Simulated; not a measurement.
# C₃H₅Al: single-point calculation

- system: C₃H₅Al
- method: RKS PBE-D4/def2-TZVPP

The geometry comes from this level: PBE0-D4/def2-TZVP.

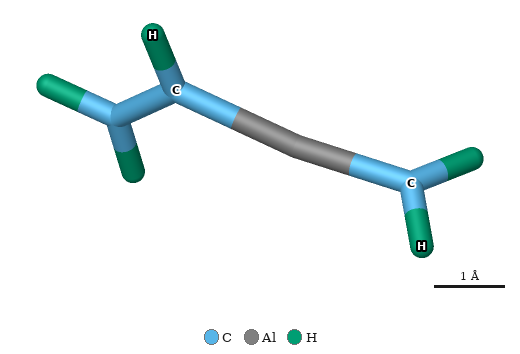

Figure 1. The input geometry (stick view, seen at a tilt). Sticks mark near contacts. Bond lengths as drawn: Al–C 1.79 to 1.93 Å, C–C 1.34 Å and C–H 1.09 Å.

## Input file
```yaml
crystal:
  periodic: [false, false, false]
  atoms:
    - {symbol: C, position_ang: [-0.446274, 2.037097, -1.522017]}
    - {symbol: C, position_ang: [0.202245, -0.549969, 1.041887]}
    - {symbol: C, position_ang: [0.407935, -1.854106, 0.843398]}
    - {symbol: Al, position_ang: [-0.128855, 0.662513, -0.423900]}
    - {symbol: H, position_ang: [0.353367, 2.502005, -2.092618]}
    - {symbol: H, position_ang: [-1.439506, 2.228388, -1.919469]}
    - {symbol: H, position_ang: [0.597689, -2.541902, 1.664975]}
    - {symbol: H, position_ang: [0.397797, -2.301953, -0.147068]}
    - {symbol: H, position_ang: [0.230772, -0.191306, 2.069960]}
basis:
  gaussian: {orbitals: def2-TZVPP}
hamiltonian: {xc: pbe, dispersion: d4}
```

Hardware: 2 threads of Arm Neoverse V2, 23 GiB of memory available, shared host.

Launched with:
```bash
dft run in.yaml --threads 2 --pin off --events-out ev --progress --plain --max-ram 4352MiB
```

## Output
```
Functional definition: PBE
  name "PBE"
  cite "Perdew, Burke & Ernzerhof, Phys. Rev. Lett. 77, 3865 (1996) doi:10.1103/PhysRevLett.77.3865"
  parent pbe
  parameter kappa = 0.804
  parameter beta = 0.06672455060314922
  exchange = pbe_x(kappa = kappa, mu = beta*pi^2/3)
  correlation = pbe_c(beta = beta)
1104 factors; their error is unknown
mean field evaluation 1: about -9754.7155 eV, gradient 9.9e1 eV
mean field evaluation 2: about -9681.0570 eV, gradient 1.5e2 eV
mean field evaluation 4: about -9774.8775 eV, gradient 4.3e1 eV
mean field evaluation 8: about -9779.7720 eV, gradient 3.5e-1 eV
mean field evaluation 16: about -9779.7498 eV, gradient 9.1e-4 eV
mean field -9779.74984554 eV, -359.3991778710 hartree, gradient 4.7e-5 eV, S^2 0.000000; 0 other end points of the search recorded, 0 dependent functions left out
reference -9779.74988987 eV, -359.3991795001 hartree; 18, 18 occupied and 187, 187 virtual orbitals, 1104 factors
Total energy: -9779.91181629 eV, -359.4051301865 hartree
```

## Summary

- outcome: converged
- total energy: −9779.9118 eV
- mean-field energy: −9779.7499 eV
- dispersion energy: −0.1619 eV
- SCF solution under orbital rotations: stable
- wall time: 1.9 s (CPU time 3.6 s)
- peak memory: 0.2 GiB
